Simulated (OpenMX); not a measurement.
The calculation's input:

```
from ase.io import read
from ase.calculators.openmx import OpenMX
from ase.calculators.mixing import SumCalculator
from dftd3.ase import DFTD3

atoms = read('POSCAR')

def calculator():
    omx = OpenMX(
        label='Ta',
        command='openmx',
        nohup=True,
        xc='GGA-PBE',
        kpts=(11, 11, 11),
        system_currentdirectory='./',
        data_path='./DFT_DATA13',
        level_of_fileout=1,
        definition_of_atomic_species=[['Ta', 'Ta7.0-s3p2d2f2', 'Ta_PBE13']],
        atoms_speciesandcoordinates_unit='Ang',
        atoms_speciesandcoordinates=[['1', 'Ta', '0', '0', '0', 6.5, 6.5]],
        scf_spinpolarization='off',
        scf_electronictemperature=580.226,
        scf_energycutoff=400.0,
        scf_maxiter=100,
        scf_eigenvaluesolver='band',
        scf_mixing_type='rmm-diisk',
        scf_init_mixing_weight=0.05,
        scf_min_mixing_weight=0.001,
        scf_max_mixing_weight=0.3,
        scf_mixing_history=25,
        scf_mixing_startpulay=8,
        scf_criterion=1e-08,
        voronoi_charge=True,
        energy_decomposition=True,
    )
    return SumCalculator([omx, DFTD3(method='pbe', damping='d3bj')])

atoms.calc = calculator()
print('forces_eV_A', atoms.get_forces().round(6).tolist())
print('energy_eV', round(atoms.get_potential_energy(), 6))
print('dispersion_eV', round(atoms.calc.mixer.calcs[1].get_potential_energy(atoms), 6))
```

Command:

```sh
python run.py > run.log
```

Below, planes, directions and counts refer to the conventional cell (a = 2.83 Å, b = 2.86 Å, c = 2.88 Å, α = 109.87°, β = 110.13°, γ = 107.97°).

Space group P-1; changed on purpose from its base cell (cell strained at random at fixed volume).

Method: OpenMX, Kohn-Sham DFT of a periodic cell, PBE with D3(BJ), OpenMX 2013 PBE set.

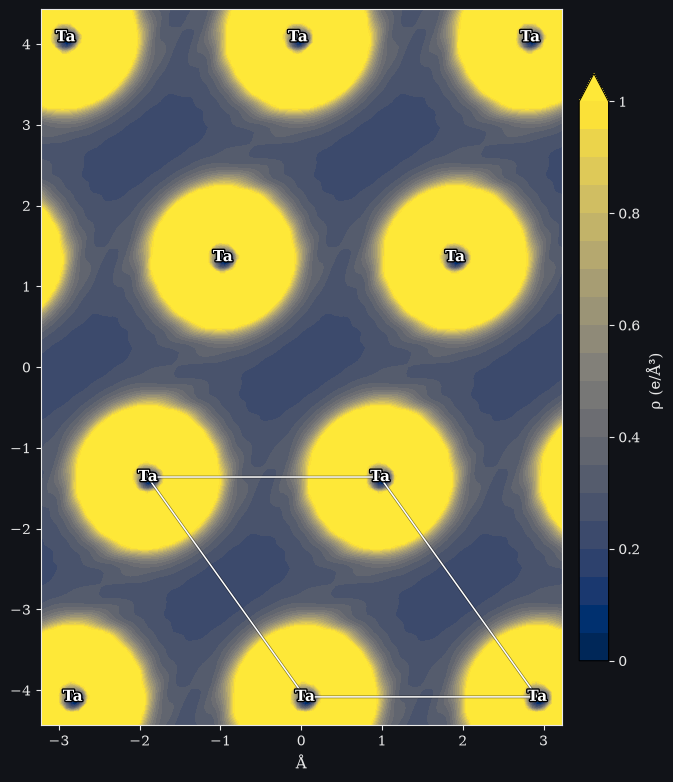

Ta. Valence charge density (pseudo) on the (11̄0) plane of the conventional cell.

Question: Interpret the plot.

Answer:
- The plane passes through Ta nuclei.
- Ta–Ta (2.88 Å): ρ is about 0.29 e/Å³ halfway.
- Between the atoms the lowest density in this plane is 0.22 e/Å³.

The OpenMX run behind this took 2.8 min (wall time) on one thread of Arm Neoverse V1. The host was shared, so the time is rough.
